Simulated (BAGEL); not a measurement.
**C3H3NO (oxazole): B3LYP/6-31G(d) (density fitting with qzvpp-jkfit, spherical functions)**

What is the energy change on altering one bond length of C3H3NO (oxazole) at B3LYP/6-31G* (density fitting with qzvpp-jkfit, spherical functions)? 

Program for the calculation: BAGEL 1.2.2.

4 further runs of the same task are left out: 4 set aside as unsound or not needed. Runs told in other sessions of the task aren't counted.

**What was measured.**

NIST CCCBDB quotes, for the gas: dipole moment 1.5 D.

The runs below are set against these values where they give the same quantity.

**1. Starting point**

C3H3NO: 8 atoms, total charge 0, spin state singlet. SMILES: `c1cocn1`. The coordinates come from a PBE0-D4/def2-TZVP relaxation.

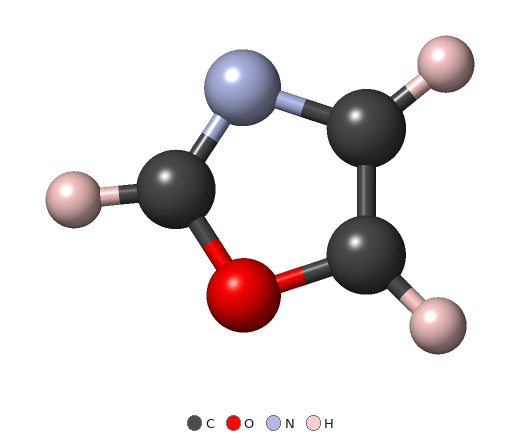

The structure, seen from a chosen angle (carbon dark grey, oxygen red, nitrogen light blue, hydrogen pink).

**2. The energy at B3LYP/6-31G(d) (density fitting with qzvpp-jkfit, spherical functions)**

Contents of calc.json:

```json
{ "bagel": [

{
  "title": "molecule",
  "basis": "6-31gs.json",
  "df_basis": "qzvpp-jkfit",
  "angstrom": true,
  "geometry": [
    { "atom": "C", "xyz": [   -0.061900,    0.929600,    0.395600 ] },
    { "atom": "C", "xyz": [    1.003400,    0.196300,    0.014100 ] },
    { "atom": "O", "xyz": [    0.543600,   -0.991000,   -0.459600 ] },
    { "atom": "C", "xyz": [   -0.792200,   -0.904500,   -0.335200 ] },
    { "atom": "N", "xyz": [   -1.214100,    0.202900,    0.162800 ] },
    { "atom": "H", "xyz": [   -0.086300,    1.920900,    0.818200 ] },
    { "atom": "H", "xyz": [    2.069100,    0.345200,    0.007300 ] },
    { "atom": "H", "xyz": [   -1.369200,   -1.756600,   -0.659100 ] }
  ]
},
{ "title": "ks", "xc_func": "b3lyp" },
{ "title": "print", "file": "orbitals.molden", "orbitals": true }

]}
```

The basis set 6-31G* is read from a file made from the Basis Set Exchange's data (not shown).

Run with:

```console
$ BAGEL_NUM_THREADS=1 BAGEL calc.json > calc.out
```

Standard output:

```text
* using 1 threads per process

  ===============================================================
  ===============================================================

  *** Geometry ***

  { "atom" : "C", "xyz" : [     -0.116974,      1.756689,      0.747576 ] },
  { "atom" : "C", "xyz" : [      1.896151,      0.370953,      0.026645 ] },
  { "atom" : "O", "xyz" : [      1.027255,     -1.872719,     -0.868518 ] },
  { "atom" : "C", "xyz" : [     -1.497041,     -1.709257,     -0.633436 ] },
  { "atom" : "N", "xyz" : [     -2.294316,      0.383425,      0.307647 ] },
  { "atom" : "H", "xyz" : [     -0.163083,      3.629975,      1.546174 ] },
  { "atom" : "H", "xyz" : [      3.910032,      0.652333,      0.013795 ] },
  { "atom" : "H", "xyz" : [     -2.587413,     -3.319493,     -1.245518 ] },

  Number of auxiliary basis functions:      433

  Since a DF basis is specified, we compute 2- and 3-index integrals:
    o Being stored without compression. Storage requirement is 0.020 GB

  Number of basis functions:       76
  Number of electrons      :       36

    * METHOD: MOLECULE                             0.29

  *** Kohn-Sham DFT ***

    * Removing 16296 points whose weight is below 1.00e-10
    * Grid points: 102952

  === Nuclear Repulsion ===
   164.2114625628

       - DIIS with orbital gradients will be used.

  === KS iteration (b3lyp / 6-31gs.json) ===
      0       -214.48484316          0.17425242           0.56
      1       -196.94093522          0.18601192           0.49
      2       -205.68536352          0.21480792           0.41
      3       -237.09010174          0.12786118           0.46
      4       -238.91112503          0.12086775           0.45
      5       -244.16661908          0.06519867           0.38
      6       -245.44435712          0.03953705           0.38
      7       -245.92165612          0.01993548           0.38
      8       -246.03064883          0.00989180           0.38
      9       -246.06262908          0.00240551           0.38
     10       -246.06451601          0.00047837           0.39
     11       -246.06456484          0.00033111           0.38
     12       -246.06460064          0.00005169           0.38
     13       -246.06460167          0.00002572           0.38
     14       -246.06460187          0.00001128           0.38
     15       -246.06460192          0.00000349           0.38
     16       -246.06460192          0.00000135           0.39
     17       -246.06460192          0.00000069           0.39
     18       -246.06460192          0.00000015           0.38
     19       -246.06460192          0.00000014           0.40
     20       -246.06460192          0.00000002           0.39
     21       -246.06460192          0.00000001           0.40
    * SCF iteration converged.

    * Permanent dipole moment:
           (   -0.598707,     0.078310,     0.072648) a.u.

    * METHOD: KS                                   9.69

    * METHOD: PRINT                                0.01

  ===============================================================
```

Wall time 11 s (1 thread of Intel Xeon Platinum 8259CL at 2.50GHz (Skylake/Cascade Lake), shared host); peak memory 0.38 GiB.

**3. The distorted shape**

Contents of input.json:

```json
{ "bagel" : [

{
  "title" : "molecule",
  "basis" : "6-31gs.json",
  "df_basis" : "qzvpp-jkfit",
  "angstrom" : true,
  "geometry" : [
    { "atom" : "C", "xyz" : [      -0.042380,       0.136573,       0.057526 ] },
    { "atom" : "C", "xyz" : [       1.022920,      -0.596727,      -0.323974 ] },
    { "atom" : "O", "xyz" : [       0.563120,      -1.784027,      -0.797674 ] },
    { "atom" : "C", "xyz" : [      -0.772680,      -1.697527,      -0.673274 ] },
    { "atom" : "N", "xyz" : [      -1.194580,      -0.590127,      -0.175274 ] },
    { "atom" : "H", "xyz" : [      -0.086300,       1.920900,       0.818200 ] },
    { "atom" : "H", "xyz" : [       2.088620,      -0.447827,      -0.330774 ] },
    { "atom" : "H", "xyz" : [      -1.349680,      -2.549627,      -0.997174 ] }
  ]
},

{
  "title" : "ks",
  "xc_func" : "b3lyp"
},

{
  "title" : "print",
  "file" : "orbitals.molden",
  "orbitals" : true
}

]}
```

The basis set 6-31G* is read from a file made from the Basis Set Exchange's data (not shown).

Run with:

```console
$ BAGEL_NUM_THREADS=1 BAGEL input.json > input.out
```

Standard output:

```text
* using 1 threads per process

  ===============================================================
  ===============================================================

  *** Geometry ***

  { "atom" : "C", "xyz" : [     -0.080087,      0.258086,      0.108708 ] },
  { "atom" : "C", "xyz" : [      1.933039,     -1.127651,     -0.612222 ] },
  { "atom" : "O", "xyz" : [      1.064143,     -3.371322,     -1.507385 ] },
  { "atom" : "C", "xyz" : [     -1.460154,     -3.207861,     -1.272303 ] },
  { "atom" : "N", "xyz" : [     -2.257429,     -1.115178,     -0.331220 ] },
  { "atom" : "H", "xyz" : [     -0.163083,      3.629975,      1.546174 ] },
  { "atom" : "H", "xyz" : [      3.946920,     -0.846270,     -0.625072 ] },
  { "atom" : "H", "xyz" : [     -2.550526,     -4.818097,     -1.884386 ] },

  Number of auxiliary basis functions:      433

  Since a DF basis is specified, we compute 2- and 3-index integrals:
    o Being stored without compression. Storage requirement is 0.020 GB

  Number of basis functions:       76
  Number of electrons      :       36

    * METHOD: MOLECULE                             0.34

  *** Kohn-Sham DFT ***

    * Removing 15466 points whose weight is below 1.00e-10
    * Grid points: 103782

  === Nuclear Repulsion ===
   161.5299780664

       - DIIS with orbital gradients will be used.

  === KS iteration (b3lyp / 6-31gs.json) ===
      0       -214.71123647          0.17320509           0.82
      1       -195.62510523          0.17613309           0.40
      2       -207.66887044          0.21647668           0.39
      3       -237.13336766          0.13477389           0.39
      4       -237.09694358          0.12728977           0.39
      5       -241.86394982          0.08790080           0.42
      6       -242.67332271          0.07782237           0.40
      7       -234.47964738          0.14147038           0.39
      8       -245.74458175          0.02200716           0.40
      9       -245.67139749          0.02509152           0.39
     10       -245.91699956          0.00528730           0.41
     11       -245.92737034          0.00151186           0.40
     12       -245.92811625          0.00042097           0.40
     13       -245.92813337          0.00037365           0.38
     14       -245.92818857          0.00002959           0.38
     15       -245.92818887          0.00001010           0.39
     16       -245.92818889          0.00000550           0.40
     17       -245.92818890          0.00000221           0.40
     18       -245.92818890          0.00000124           0.39
     19       -245.92818890          0.00000040           0.40
     20       -245.92818890          0.00000010           0.38
     21       -245.92818890          0.00000006           0.38
     22       -245.92818890          0.00000002           0.39
     23       -245.92818890          0.00000001           0.38
     24       -245.92818890          0.00000001           0.38
     25       -245.92818890          0.00000000           0.39
    * SCF iteration converged.

    * Permanent dipole moment:
           (   -0.548965,     0.326241,     0.174663) a.u.

    * METHOD: KS                                  11.55

    * METHOD: PRINT                                0.01

  ===============================================================
```

Wall time 12 s (1 thread of Intel Xeon Platinum 8259CL at 2.50GHz (Skylake/Cascade Lake), shared host); peak memory 0.38 GiB.

**4. Results**

At B3LYP/6-31G* (density fitting with qzvpp-jkfit, spherical functions):

```
                                                         quantity          value
                                        first shape: total energy  -246.06460 Eh
                                       first shape: dipole moment         1.55 D
                                         first shape: HOMO energy       -6.86 eV
                                         first shape: LUMO energy        0.10 eV
                                       first shape: HOMO–LUMO gap        6.95 eV
                                    distorted shape: total energy  -245.92819 Eh
                                   distorted shape: dipole moment         1.68 D
                                     distorted shape: HOMO energy       -7.08 eV
                                     distorted shape: LUMO energy       -2.31 eV
                                   distorted shape: HOMO–LUMO gap        4.77 eV
energy change with the C1–H6 bond stretched from 1.078 to 1.940 Å       3.712 eV
```

**Reading.** With the C1–H6 bond stretched from 1.078 to 1.940 Å the energy rises by 3.71 eV (358 kJ/mol). The first shape isn't relaxed at this level, so the change isn't measured from a minimum. A restricted reference can't describe the breaking bond well at this length. Experiment gives 1.50 D for the dipole moment (NIST CCCBDB), so the computed value is 0.05 D (3 %) too high.
